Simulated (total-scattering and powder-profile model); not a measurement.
# CdMoO₄: G(r) from the crystal structure

CdMoO₄, tetragonal, space group I4₁/a (No. 88), with a = 5.156 Å and c = 11.196 Å. G(r) = 4πr(ρ(r) − ρ₀) was simulated for neutrons from the atoms' positions and thermal motion, cut at Q = 20 Å⁻¹ as a measurement would be.

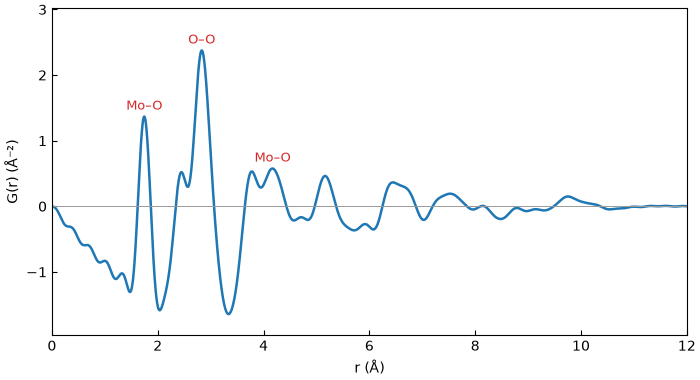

The first peak, at 1.75 Å, comes from Mo–O pairs: in the structure Mo has four O neighbours at 1.75 Å. Next come Cd–O pairs at 2.40 to 2.44 Å. The crystal is a sphere 12 Å across. Pairs farther apart than that don't exist, so G(r) dies out towards it.
